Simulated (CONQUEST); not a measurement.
**HgPt: single-point calculation at one volume of an equation of state**

System: HgPt (P4/mmm, 2 atoms in the cell).
Method: Kohn-Sham DFT of a periodic cell, PBE, PseudoDojo NC PBE, no spin polarisation (CONQUEST 1.3).

The structure derives from an entry of the Crystallography Open Database. It belongs to a series of runs on one base structure; here: volume scaled by 1.04.

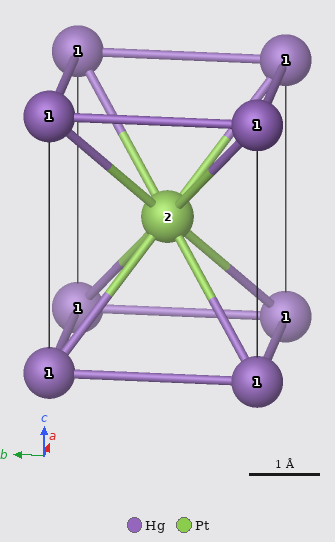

Fig. 1: The structure (ball-and-stick view of the cell of the calculation, seen at an oblique angle; atoms are numbered from 1 in the order of the input). Near neighbours in the crystal (not all of them lie inside the picture): Hg has 4 Hg at 3.01 Å and 8 Pt at 2.88 Å; Pt has 8 Hg at 2.88 Å and 4 Pt at 3.01 Å.

### Input
```
IO.Title HgPt
IO.Coordinates coords.dat
IO.FractionalAtomicCoords T
IO.Iprint 2
IO.Iprint_init 1
General.NumberOfSpecies 2
General.PseudopotentialType hamann
AtomMove.TypeOfRun static
AtomMove.FullStress T
Grid.PointsAlongX 32
Grid.PointsAlongY 32
Grid.PointsAlongZ 36
DM.SolutionMethod diagon
Diag.MPMesh T
Diag.GammaCentred T
Diag.MPMeshX 9
Diag.MPMeshY 9
Diag.MPMeshZ 7
Diag.kT 0.00183747
minE.SCTolerance 1e-6
SC.MaxIters 100
IO.AtomChargeOutput T
%block ChemicalSpeciesLabel
1 200.590 Hg
2 195.080 Pt
%endblock
```

Command:
```bash
OMP_NUM_THREADS=1 Conquest
```

### The program's output
```
Simulation cell dimensions:     5.6883 a0 x     5.6883 a0 x     7.3233 a0

      Atomic coordinates (a0)
         Atom         X         Y         Z  Species
            1    0.0000    0.0000    0.0000        1
            2    2.8441    2.8441    3.6617        2

         Monkhorst-Pack mesh:   9 x   9 x   7 gamma-centred
        This calculation includes non-local pseudopotentials,
         with a maximum core radius of      7.29280361

    Job title: HgPt
    Job to be run: static calculation

    Ground state search:
      Support functions represented with PAO basis
      1:1 PAO to SF mapping
      Non-spin-polarised electrons
      Solving for the K matrix using diagonalisation
      Using Fermi-Dirac smearing

    Integration grid size:     32 x   32 x   36

    Integration grid spacing:  0.178 a0 x 0.178 a0 x 0.203 a0

    Number of species:  2
    --------------------------------------------------------
    |   #  mass (au)  Charge (e)  SF Rad (a0)  NSF  Label  |
    --------------------------------------------------------
    |   1    200.590      20.000        6.916   19  Hg     |
    |   2    195.080      18.000        7.527   19  Pt     |
    --------------------------------------------------------
          SCF tolerance:                 0.00000100
          SCF iterations:               100

    The functional used will be GGA PBE96

           radial cut-off to be used is taken to be max PAO cut-off radius for this species:    6.619361

           greatest ang. mom. for making density from PAOs:  2

           radial cut-off to be used is taken to be max PAO cut-off radius for this species:    7.292804

           greatest ang. mom. for making density from PAOs:  2
    Minimum blocs/proc is      576. Maximum blocs/proc is      576
    set_atom_dens: In set_atomic_density, electrons :      38.000000000000
 matrix_size & matrix_size_padH =           38          38

    Screened ion int: energy:    -233.404791400448 Ha

    new_SC_potl: Starting.  Tolerance:  0.10000E-05

    PulayMixSC: Starting Pulay mixing, A_up =  0.500 A_dn =  0.500
    PulayMixSC: Spin non-polarised calculation.
          Harris-Foulkes Energy            :      -297.201991006435492 Ha
          GroundState Energy (E-(1/2)TS)   :      -297.202056970905176 Ha
          Free Energy (E-TS)               :      -297.202122935374859 Ha
          DFT Total Energy                 :      -297.171209655666530 Ha
          Total number of electrons        :        37.999999999999453
    PulayMixSC: Pulay iteration     1 residual:              0.20466E-02
          Harris-Foulkes Energy            :      -297.188176294531502 Ha
          GroundState Energy (E-(1/2)TS)   :      -297.188285855859590 Ha
          Free Energy (E-TS)               :      -297.188395417187678 Ha
          DFT Total Energy                 :      -297.183422494960723 Ha
          Total number of electrons        :        38.000017234906331
    PulayMixSC: Pulay iteration     2 residual:              0.10193E-02
          Harris-Foulkes Energy            :      -297.187464000442503 Ha
          GroundState Energy (E-(1/2)TS)   :      -297.187549449628136 Ha
          Free Energy (E-TS)               :      -297.187634898813712 Ha
          DFT Total Energy                 :      -297.184884898627274 Ha
          Total number of electrons        :        38.000024260683396
    PulayMixSC: Pulay iteration     3 residual:              0.45440E-03
          Harris-Foulkes Energy            :      -297.186788765730284 Ha
          GroundState Energy (E-(1/2)TS)   :      -297.186885895517719 Ha
          Free Energy (E-TS)               :      -297.186983025305153 Ha
          DFT Total Energy                 :      -297.186463549444284 Ha
          Total number of electrons        :        38.000028320310648
    PulayMixSC: Pulay iteration     4 residual:              0.25985E-03
          Harris-Foulkes Energy            :      -297.186699014976114 Ha
          GroundState Energy (E-(1/2)TS)   :      -297.186792154503564 Ha
          Free Energy (E-TS)               :      -297.186885294031072 Ha
          DFT Total Energy                 :      -297.186698324886606 Ha
          Total number of electrons        :        38.000031364049178
    PulayMixSC: Pulay iteration     5 residual:              0.14870E-04
          Harris-Foulkes Energy            :      -297.186699085281418 Ha
          GroundState Energy (E-(1/2)TS)   :      -297.186792020430175 Ha
          Free Energy (E-TS)               :      -297.186884955578876 Ha
          DFT Total Energy                 :      -297.186699009757376 Ha
          Total number of electrons        :        38.000032386142991
    PulayMixSC: Pulay iteration     6 residual:              0.37431E-05
          Harris-Foulkes Energy            :      -297.186698751905112 Ha
          GroundState Energy (E-(1/2)TS)   :      -297.186791766413762 Ha
          Free Energy (E-TS)               :      -297.186884780922355 Ha
          DFT Total Energy                 :      -297.186698750026949 Ha
          Total number of electrons        :        38.000032749784388
    PulayMixSC: Pulay iteration     7 residual:              0.67453E-06
    PulayMixSC: Reached SCF tolerance of  0.67453E-06 after      7 iterations
      | Number of electrons      =        38.000033
      |* band energy as 2Tr[K.H] =       -51.044076277475199 Ha
      |  screened ion-ion energy =      -233.404791400447721 Ha
      |  Ha correction           =         1.311331462511575 Ha
      |  XC correction           =       -14.049163603355819 Ha
      | GS Energy as E-(1/2)TS   =      -297.186791766413762 Ha
      | Free Energy as E-TS      =      -297.186884780922355 Ha
      |* Harris-Foulkes energy   =      -297.186698751905112 Ha
      |* DFT total energy        =      -297.186698750026949 Ha
      |  estimated accuracy      =        -0.000000001878163 Ha

    force: Forces on atoms (Ha/a0)
    force:  Atom   X              Y              Z
    force:     1  -0.0000000000  -0.0000000000   0.0000000000
    force:     2  -0.0000000000   0.0000000000   0.0000000000

    force: Maximum force :        0.00000000(Ha/a0) on atom         2 in z direction
    force: Force Residual:        0.00000000 Ha/a0
    force: Total stress:         -5.68379514     0.00000000     0.00000000 GPa
                             0.00000000    -5.68379514     0.00000000
                             0.00000000     0.00000000    -6.15287005
    force: Average pressure:      5.84015344 GPa

    force: Finished force
    get_E_and_F: Change in energy during last step of electronic optimisation:  0.33338E-06

    BIBLIOGRAPHY: Please consider citing the following references in the conquest.bib file

    CONQUEST:         Bowler2002pt, Miyazaki2004, Nakata2020
    Basis:            Bowler2019
    DM:               Bowler:2006xr
    Pseudopotentials: Hamann2013, Bowler2019
    XC functional:    Perdew1996
```

### File coords.dat
```
    5.6882581613     0.0000000000     0.0000000000
    0.0000000000     5.6882581613     0.0000000000
    0.0000000000     0.0000000000     7.3233212613
2
  0.0000000000   0.0000000000   0.0000000000 1 T T T
  0.5000000000   0.5000000000   0.5000000000 2 T T T
```

### Summary

| quantity | value |
| --- | --- |
| outcome | converged |
| space group (tolerance 0.01 Å) | P4/mmm (123) |
| electrons treated | 38 |
| free energy | −8086.8671 eV |
| Fermi energy | −4.109 eV |
| gap on the k-point mesh | none (metallic) |
| pressure | 5.84 GPa |
| largest force (length of the vector) | under 0.001 eV/Å |
| hardware | 1 thread of Intel Xeon (Sapphire Rapids), 16 GiB of memory available, shared host |
| wall time | 54 s |
| peak memory | 0.42 GiB |

Spin–orbit coupling is left out, which matters for Hg and Pt. The cell is under a pressure of 5.8 GPa at this level, so it is not at its equilibrium volume.
